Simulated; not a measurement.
# BP (111): a search for reconstruction, part 3 of 3

The task, for BP: test whether the (111) surface reconstructs in a wider cell.

DFT PBEsol, scalar-relativistic, plane waves, PAW. Earlier steps stand in the parts before.

## (5) Relaxing from a shaken start

Random moves of the top atoms let the surface leave its symmetric shape.

Input file input.yaml:

```yaml
crystal:
  lattice:
    - [6.3924896613, 0.0, 0.0]
    - [-1.5981224153, 2.7680292201, 0.0]
    - [0.0, 0.0, 20.8718766961]
  atoms:
    - { symbol: P, position: [0.5, 0.0, 0.3593352006] }
    - { symbol: P, position: [0.0, 0.0, 0.3593352006] }
    - { symbol: B, position: [0.1666666667, 0.6666666667, 0.3905940449] }
    - { symbol: B, position: [0.6666666667, 0.6666666667, 0.3905940449] }
    - { symbol: P, position: [0.6777510885, 0.6936257026, 0.487888227] }
    - { symbol: P, position: [0.1771939632, 0.6725359524, 0.4856944149] }
    - { symbol: B, position: [0.3336508007, 0.3179260031, 0.518241377] }
    - { symbol: B, position: [0.8327371938, 0.3322049334, 0.5157933858] }
    - { symbol: P, position: [0.8049926909, 0.2358792903, 0.640636876] }
    - { symbol: P, position: [0.4048499553, 0.2610456335, 0.6260198641] }
    - { symbol: B, position: [0.5184145846, 0.0258898696, 0.6249670942] }
    - { symbol: B, position: [0.0439090543, -0.0433702646, 0.6473639941] }
basis:
  ecutwfc: 420
kpoints:
  mp_grid: { grid: [5, 9, 1] }
hamiltonian:
  xc: pbesol
scf:
  occupations: { method: gaussian, width: 0.05 }
output:
  forces: true
  eigenvalues: true
  write_density: true
  write_potential: true
  elf: true
  volumetric_format: npy
relax:
  adjacent_minimum: "off"
  f_tol: 0.02
  max_steps: 90
  constraints: [{ sites: [0, 1, 2, 3] }]
efield:
  axis: 3
  dipole_correction: true
  ramp_width: 0.04
```

Started as:

```bash
> dft run input.yaml --threads 2 --pin off --max-ram 5120MiB --backend cpu --events-out ev --progress --plain --runs-dir out
```

Standard output:

```text
Warning: RAYON_NUM_THREADS=2 ignored (pool sized by the plan → 2); use --threads N
Engine: dft, x86_64-unknown-linux-gnu
Pseudopotentials: kind: paw
Pseudopotential: P, paw, valence charge 5, recommended cutoff 420 eV (normal), P.paw
Pseudopotential: B, paw, valence charge 3, recommended cutoff 420 eV (normal), B.paw
Functional definition: PBEsol
  exchange = pbesol_x
  correlation = pbesol_c
Crystal: 12 atoms, lattice volume = 369.319 Å³
Basis set: ecut = 420 eV, 7253 PW (Γ), exchange–correlation on 90×48×288 points (8 copies of the dense FFT grid, shifted against one another)
Bands: 36, of which v1, the nominal top of the filled ones, is band 24 counted from 1 (23 counted from 0)
Symmetry: 1 space group operations
Space group: P1 (ITA 1), of the structure as read, at distance tolerance 7.2e-5 Å
k-points: 23 of 45 (time reversal used)
Non-local potential: P, projectors of the file, l = 0: 2, l = 1: 2, l = 2: 2
Non-local potential: B, projectors of the file, l = 0: 2, l = 1: 2, l = 2: 1
PAW form: soft (Blöchl's): semilocal exchange-correlation on the pseudo side does not see the compensation charge
PAW frozen core: P, regenerated for the run's functional, and the local potential with it (the file was generated under x = pbe(κ = 0.804, μ = 0.2195149727645171), c = pbe(β = 0.06672455060314922))
PAW frozen core: B, regenerated for the run's functional, and the local potential with it (the file was generated under x = pbe(κ = 0.804, μ = 0.2195149727645171), c = pbe(β = 0.06672455060314922))
PAW one-centre angular grid: P, 110 points (default); XC on 64 Gauss nodes
PAW one-centre angular grid: B, 110 points (default); XC on 64 Gauss nodes
Initial density: superposition of atomic densities (neutral atoms: chi_scale 0, normalization atom), corrected by the library's trained network
Initial wavefunctions: pseudopotential atomic-orbital guess
Functional: x = pbesol(κ = 0.804, μ = 0.12345679012345678), c = pbesol(β = 0.046)
SCF iter   1: F=—  HF=-5345.056200 eV  |F-HF|=—  |Δ(HF+E_count)|=         —  Δρ=8.71e-3  dr2=3.13e0  ethr=1.77e-3  p=0.200 e·Å  D=9.78e-2 V/Å  ΔV_dip=-2.04 eV  dr2_dipole=1.55e0  V_vac-E_F(+/−)=4.15/6.19 eV  ⟨swp⟩=9.1  Hψ=5576  notcnv=0  defer=49
efield: sawtooth ramp at fractional position 0.9833 (placed from the atoms, in the widest stretch of the axis that holds none; the zero of the levels goes with the place), width 0.0400; the density the first Hamiltonian is built on has a dipole p = 0.200 e·Å; the dipole correction subtracts the counter field D = 9.78e-2 V/Å, which shifts the + side's vacuum level by -2.04 eV against the − side's; the planar-averaged density in the ramp window peaks in size at 1.1e-4 e/Å³
preconditioner: auto → LDOS  [metal: Δε(μ)=0.039 eV  Ē_g=9.533 eV  σ=0.050 eV  W_gap=0.42  n_scr=34 (ndim 8)  ℏωp=13.4 eV  f_vac=0.528  D(μ)=4.16/eV (n_scr^D=18)  β→1.0]
SCF iter   2: F=—  HF=-5344.998119 eV  |F-HF|=—  |Δ(HF+E_count)|=   5.81e-2  Δρ=4.87e-3  dr2=1.20e0  ethr=1.77e-3  p=0.155 e·Å  D=7.61e-2 V/Å  ΔV_dip=-1.59 eV  dr2_dipole=5.56e-1  V_vac-E_F(+/−)=4.39/5.98 eV  ⟨swp⟩=2.6  Hψ=1233  notcnv=0  defer=154
SCF iter   3: F=—  HF=-5344.957263 eV  |F-HF|=—  |Δ(HF+E_count)|=   4.09e-2  Δρ=1.18e-3  dr2=5.94e-2  ethr=1.77e-3  p=0.178 e·Å  D=8.74e-2 V/Å  ΔV_dip=-1.82 eV  dr2_dipole=2.36e-2  V_vac-E_F(+/−)=4.25/6.08 eV  ⟨swp⟩=1.8  Hψ=698  notcnv=0  defer=154
SCF iter   4: F=—  HF=-5344.955452 eV  |F-HF|=—  |Δ(HF+E_count)|=   1.81e-3  Δρ=3.31e-4  dr2=3.38e-3  ethr=1.24e-4  p=0.177 e·Å  D=8.66e-2 V/Å  ΔV_dip=-1.81 eV  dr2_dipole=1.38e-3  V_vac-E_F(+/−)=4.26/6.07 eV  ⟨swp⟩=2.3  Hψ=1055  notcnv=0  defer=152
SCF iter   5: F=—  HF=-5344.955285 eV  |F-HF|=—  |Δ(HF+E_count)|=   1.67e-4  Δρ=9.04e-5  dr2=1.75e-4  ethr=7.03e-6  p=0.177 e·Å  D=8.66e-2 V/Å  ΔV_dip=-1.81 eV  dr2_dipole=6.77e-5  V_vac-E_F(+/−)=4.26/6.07 eV  ⟨swp⟩=2.3  Hψ=1105  notcnv=0  defer=152
SCF iter   6: F=—  HF=-5344.955289 eV  |F-HF|=—  |Δ(HF+E_count)|=   3.94e-6  Δρ=3.41e-5  dr2=1.27e-5  ethr=3.64e-7  p=0.176 e·Å  D=8.65e-2 V/Å  ΔV_dip=-1.80 eV  dr2_dipole=1.17e-8  V_vac-E_F(+/−)=4.26/6.06 eV  ⟨swp⟩=2.3  Hψ=1071  notcnv=0  defer=152
SCF iter   7: F=-5344.955287 eV  HF=-5344.955288 eV  |F-HF|=1.04e-6  |Δ(HF+E_count)|=   8.34e-7  Δρ=1.42e-5  dr2=1.88e-6  ethr=2.08e-8  p=0.177 e·Å  D=8.65e-2 V/Å  ΔV_dip=-1.81 eV  dr2_dipole=2.14e-8  V_vac-E_F(+/−)=4.26/6.06 eV  ⟨swp⟩=24.9  Hψ=10065  notcnv=0
SCF 1 converged in 7 iterations: F = -5344.955287 eV  dr2 = 1.88e-6
relax step   1: F+E_penalty+E_count = -5344.95528725 eV  Δ(F+E_penalty+E_count) = +0.000e0 eV  max|allowed force component| = 3.857e1 eV/Å  Δτ_max = 0.0000 Å  (7 SCF iters, dr2 threshold 1.00e-5 eV, accepted)
[... from here on, the SCF cycles and remarks between the steps are left out ...]
relax step   2: F+E_penalty+E_count = -5352.33542126 eV  Δ(F+E_penalty+E_count) = -7.380e0 eV  max|allowed force component| = 1.676e1 eV/Å  Δτ_max = 0.1911 Å  (7 SCF iters, dr2 threshold 1.00e-4 eV, accepted)
relax step   3: F+E_penalty+E_count = -5355.20719286 eV  Δ(F+E_penalty+E_count) = -2.872e0 eV  max|allowed force component| = 5.022e0 eV/Å  Δτ_max = 0.1948 Å  (7 SCF iters, dr2 threshold 1.00e-4 eV, accepted)
relax step   4: F+E_penalty+E_count = -5355.81533001 eV  Δ(F+E_penalty+E_count) = -6.081e-1 eV  max|allowed force component| = 1.193e0 eV/Å  Δτ_max = 0.1919 Å  (7 SCF iters, dr2 threshold 1.00e-4 eV, accepted)
relax step   5: F+E_penalty+E_count = -5355.93406615 eV  Δ(F+E_penalty+E_count) = -1.187e-1 eV  max|allowed force component| = 2.960e-1 eV/Å  Δτ_max = 0.2000 Å  (6 SCF iters, dr2 threshold 8.89e-5 eV, accepted)
relax step   6: F+E_penalty+E_count = -5355.94039352 eV  Δ(F+E_penalty+E_count) = -6.327e-3 eV  max|allowed force component| = 8.614e-2 eV/Å  Δτ_max = 0.0617 Å  (9 SCF iters, dr2 threshold 5.48e-6 eV, accepted)
relax step   7: F+E_penalty+E_count = -5355.94185524 eV  Δ(F+E_penalty+E_count) = -1.462e-3 eV  max|allowed force component| = 2.994e-2 eV/Å  Δτ_max = 0.0299 Å  (7 SCF iters, dr2 threshold 4.64e-7 eV, accepted)
relax step   8: F+E_penalty+E_count = -5355.94194343 eV  Δ(F+E_penalty+E_count) = -8.818e-5 eV  max|allowed force component| = 1.028e-2 eV/Å  Δτ_max = 0.0037 Å  (6 SCF iters, accepted)
WARN: The input density's exchange-correlation potential varies sharply where the density is thin. Do not read a vacuum level from v_tot or v_xc, or from such a field of the output density. On a cell that repeats whose density bears no net charge and no dipole along the vacuum's axis use v_es (v_loc + v_h of the components); under efield.dipole_correction with no amplitude use v_es + v_field, which holds any external_charges[].barrier, or the levels of the report's work_function block, which leave it out; under a non-zero efield.amplitude the vacuum is tilted and has no level; on a cell that repeats and bears such a dipole with no correction it is tilted too, and efield.dipole_correction with no amplitude gives each side of its ramp a level where efield: is served; in a cell that repeats whose density bears a net charge (total_charge, or a fill off its count) it is curved and has none; of a slab under crystal.periodic whose density bears no net charge use v_es, which has a level on each side, short of where the two are joined; of another it falls or rises all the way out and has none; of a slab beside external_charges read slab_vacuum_level instead, which it has where they leave it neutral. The grid or the basis barely resolves most such structure, and the values can differ between equally converged runs; as a rule a tighter scf.convergence.dr2_threshold does not remove it. Where the density itself ripples (under the LDA too) a higher basis.ecutwfc lessens it. The files hold the spikes' plane waves up to the density's cutoff. Files: v_tot and the like, and their columns of v_z.tsv (output.write_potential); v_xc and the like, and their columns of v_comp_z.tsv (output.write_potential_components); where files of the output density stand in their place, no point of their own thin density is over the threshold below, and this is of outcome.potential() and, of a run that writes arrays (npy), the arrays of these names. Measured: with its Gaussian average of σ = 0.25 Å subtracted twice, the exchange-correlation potential is over 0.1 eV at 11 of the grid points where the equally averaged density (valence and model cores) is under 1e-3 e/Å³, and 0.122 eV at the most among them, at an averaged density of 7.0e-8 e/Å³. See output.write_potential in the manual, Limitations
SCF converged after 6 iterations
Free energy (F): -5355.941943 eV
Harris-Foulkes:  -5355.941943 eV  (|F-HF|=2.04e-8)
Internal energy: -5355.936776 eV  (E = F + TS)
E sigma→0 (E₀):  -5355.939360 eV
Entropy (-TS):   -0.005168 eV (-0.431 meV/atom)
Fermi energy:    0.273022 eV
Dipole field:    D = 0.075256 V/Å  (p = 0.153597 e·Å, saw-weighted, corrected)
Work function:   Φ+ = 4.4337 eV   Φ− = 6.0044 eV
Levels:          The Fermi level and band energies are counted from a zero that moves with the ramp; work functions are not
--- Per-component energies (eV) ---
  E_band       = -288.951167
  E_kinetic    = 716.467565
  E_local      = -16736.864478  (includes V_loc(G=0)·N_el)
  E_nonlocal   = 274.572657
  E_hartree    = 8055.935863
  E_xc         = -558.501023
  E_vxc        = -593.320384  (∫ρ·V_xc dr)
  E_paw        = -3777.760426  (= ΣΔE_a)
  E_vpaw       = -62.144579  (= ΣTr[D̂ρ^β])
  E_aug_tail   = 0.000003  (compensation charges beyond the density's cutoff)
  E_efield     = 0.005780  (sawtooth field / dipole correction)
  E_vefield    = 0.464194  (∫n·V_field dr)
  E_ewald      = 6669.842442
  E_core_change = 0.364842  (= ΣΔE_core)
  E_smearing   = -0.005168  (= −TS)
  E_closure    = -0.000000  (closes the sum)
  Σ components = -5355.941943   (vs F -5355.941943, Δ=0.00e0)
--- Forces (eV/Å), atoms counted from 1 ---
  atom   1  P     -0.00108876     0.00505298     0.56295701
  atom   2  P     -0.00090607     0.00497233     0.56326808
  atom   3  B      0.00149267    -0.00519727    -0.56361096
  atom   4  B      0.00160722    -0.00506858    -0.56325971
  atom   5  P     -0.00070265    -0.00003569    -0.01027901
  atom   6  P     -0.00008899     0.00087125    -0.00988407
  atom   7  B     -0.00036080    -0.00095645     0.00844460
  atom   8  B      0.00121797    -0.00019087     0.00857480
  atom   9  P     -0.00125119    -0.00318941     0.00399576
  atom  10  P     -0.00083070     0.00358487     0.00524682
  atom  11  B      0.00025998    -0.00251478    -0.00200467
  atom  12  B      0.00071256     0.00267309    -0.00335187
  max |Σ_I F_I| component: 9.68e-5 eV/Å
--- Band table (eV; the first three rows and the last of 23) ---
  k-point 0: bands = ["-15.1788", "-13.9027", "-12.1826", "-12.1204", "-11.2998", "-9.7117", "-9.0819", "-8.0108", "-7.3452", "-7.1727", "-4.3841", "-4.2905", "-4.0989", "-3.3313", "-3.0505", "-2.1023", "-2.0921", "-1.6460", "-0.9768", "-0.9730", "-0.5812", "-0.2181", "0.3186", "0.3202", "0.3272", "1.6770", "1.7172", "2.7588", "3.8695", "3.9277", "3.9382", "3.9529", "4.2873", "4.2903", "4.5937", "4.5994"]
[... 3 lines left out ...]
--- Relaxed structure (8 steps of the walk, 8 accepted, 0 SCFs on fresh bases) ---
  F+E_penalty+E_count = -5355.94194343 eV   max|allowed force component| = 1.028e-2 eV/Å
  atoms:
    - { symbol: P, position: [0.5, 0.0, 0.35933520059999996] }
    - { symbol: P, position: [0.0, 0.0, 0.35933520059999996] }
    - { symbol: B, position: [0.16666666669999997, 0.6666666667, 0.39059404489999994] }
    - { symbol: B, position: [0.6666666667, 0.6666666667, 0.39059404489999994] }
    - { symbol: P, position: [0.6664238921322895, 0.6654936182689037, 0.4867901763769823] }
    - { symbol: P, position: [0.16640967636271717, 0.6654504347409493, 0.4867880483618559] }
    - { symbol: B, position: [0.3331455706238829, 0.3322336545276647, 0.5157460188569651] }
    - { symbol: B, position: [0.8331360187069077, 0.3322536776466995, 0.5157501295854444] }
    - { symbol: P, position: [0.8321859028101136, 0.332447186412094, 0.6168558612646041] }
    - { symbol: P, position: [0.3321354571970252, 0.3323181093697066, 0.6168444972862946] }
    - { symbol: B, position: [0.49872553362045086, -0.0009145947800390951, 0.634118817846947] }
    - { symbol: B, position: [-0.001298100296527735, -0.00093014758139689, 0.6341530987449437] }
```

Wall time 86 s (2 threads of Intel Xeon 6975P-C (Granite Rapids), shared host); peak memory 0.75 GiB.

Relaxation path:

```
step  energy from step 1 (eV/cell)  largest force component (eV/Å)
   1                        0.0000                         38.5734
   2                       -7.3801                         16.7607
   3                      -10.2519                          5.0220
   4                      -10.8600                          1.1926
   5                      -10.9788                          0.2960
   6                      -10.9851                          0.0861
   7                      -10.9866                          0.0299
   8                      -10.9867                          0.0103
```

Step 1 is the start.

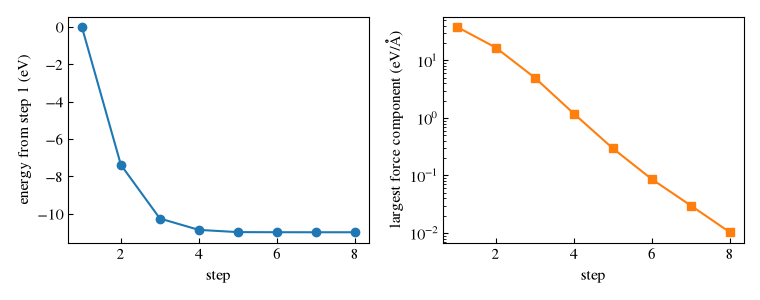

Energy and largest force along the relaxation.

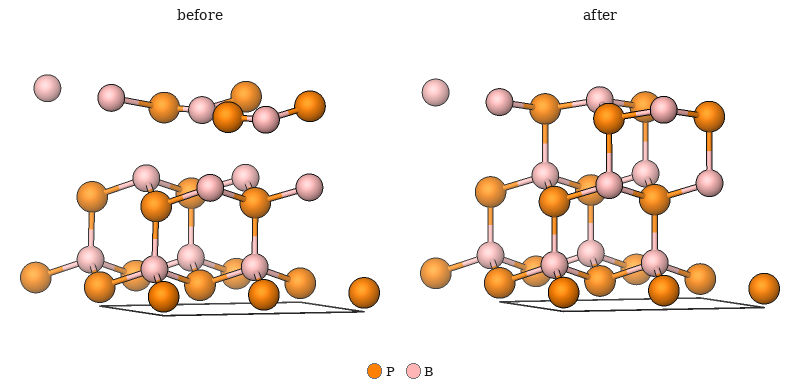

Before and after, at one scale.

Read from this run: work function 4.43 eV (top face), 6.00 eV (bottom face); dipole along +c 0.154 e·Å per cell.

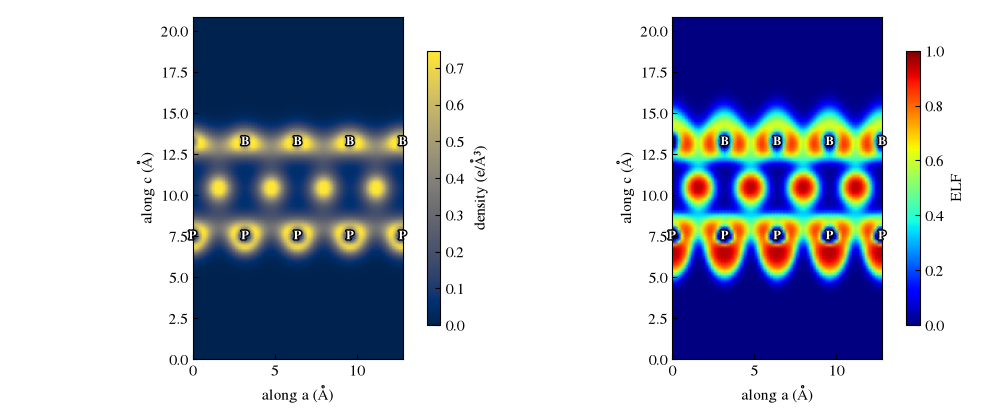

Density (left) and ELF (right) in a lattice plane of the grid's cell (edges 6.39 and 20.87 Å, at 0.000 of the third edge), which holds P and B. Only atoms in the plane are labelled; the density scale stops at 0.75 e/Å³. Both are smooth fields of the valence electrons: close to the nuclei they are not physical.

The highest ELF values outside the cores: 0.96 beside P, off the lines to its neighbours, 1.1 Å from P; 0.95 on the B–P line, 1.0 Å from B; 0.93 on the P–B line, 1.0 Å from P.

## (6) The same system, input altered

Input file input.yaml:

```yaml
crystal:
  lattice:
    - [6.3924896613, 0.0, 0.0]
    - [-1.5981224153, 2.7680292201, 0.0]
    - [0.0, 0.0, 20.8718766961]
  atoms:
    - { symbol: P, position: [0.5, 0.0, 0.3593352006] }
    - { symbol: P, position: [0.0, 0.0, 0.3593352006] }
    - { symbol: B, position: [0.1666666667, 0.6666666667, 0.3905940449] }
    - { symbol: B, position: [0.6666666667, 0.6666666667, 0.3905940449] }
    - { symbol: P, position: [0.6664238921, 0.6654936183, 0.4867901764] }
    - { symbol: P, position: [0.1664096764, 0.6654504347, 0.4867880484] }
    - { symbol: B, position: [0.3331455706, 0.3322336545, 0.5157460189] }
    - { symbol: B, position: [0.8331360187, 0.3322536776, 0.5157501296] }
    - { symbol: P, position: [0.8321859028, 0.3324471864, 0.6168558613] }
    - { symbol: P, position: [0.3321354572, 0.3323181094, 0.6168444973] }
    - { symbol: B, position: [0.4987255336, -0.0009145948, 0.6341188178] }
    - { symbol: B, position: [-0.0012981003, -0.0009301476, 0.6341530987] }
basis:
  ecutwfc: 420
kpoints:
  mp_grid: { grid: [5, 9, 1] }
hamiltonian:
  xc: pbesol
  hubbard: { sites: [{ species: P, l: f, u_eff: 4.0 }] }
scf:
  occupations: { method: gaussian, width: 0.05 }
  max_iter: 100
output:
  forces: true
  eigenvalues: true
efield:
  axis: 3
  dipole_correction: true
  ramp_width: 0.04
```

Started as:

```bash
> dft run input.yaml --threads 2 --pin off --max-ram 5120MiB --backend cpu --events-out ev --progress --plain --runs-dir out
```

Standard output:

```text
Error: inconsistent input (hamiltonian.hubbard.sites[].l, hamiltonian.hubbard.sites[].shell): the file of P doesn't list 4f, and it can't be added: PBE doesn't bind the shell 4f of the free atom, whose level lies at +1.11 eV. Type an atom or ion with it (hamiltonian.pseudopotentials.projection_atoms), take another file or name another shell
```

It took 0.08 s on 2 threads of Intel Xeon 6975P-C (Granite Rapids), shared host; peak memory 0.095 GiB.

## (7) Why it ended so

Nothing was computed: the input was turned down at the start. Its message: «inconsistent input (hamiltonian.hubbard.sites[].l, hamiltonian.hubbard.sites[].shell): the file of P doesn't list 4f, and it can't be added: PBE doesn't bind the shell 4f of the free atom, whose level lies at +1.11 eV ...»

Look at the input: hamiltonian.hubbard.sites is [{species: P, l: f, u_eff: 4.0}]. The Hubbard term names a species or shell that the system's potentials don't have.

Fix: delete hamiltonian.hubbard.sites.

## (8) The ends compared

```csv
start,energy from the symmetric end (eV/cell),per area of the upper face (J/m²),"work function, top (eV)",gap
symmetric,0.000,0.000,4.43,none (metal or semimetal)
shaken 1,0.000,0.000,4.43,none (metal or semimetal)
shaken 2,0.000,0.000,4.43,none (metal or semimetal)
```

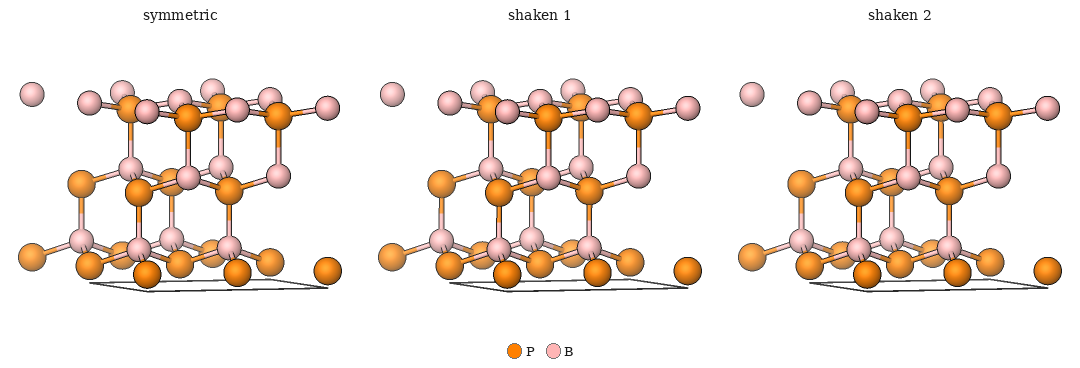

The relaxed ends from the side. 1×3 surface cells are drawn (two deep in side views), with atoms on the cell's edges repeated; the outline under the slab is one cell, and the vacuum is left out.

## (9) Results

This closing draws on all 3 parts.

| quantity | value |
| --- | --- |
| lowest end against the symmetric one | 0.000 eV/cell |

In words: The 2 shaken starts that finished end within 0.000 eV of the symmetric one: no reconstruction was found in this cell. Only this cell and these starts were tried; larger cells can reconstruct otherwise.
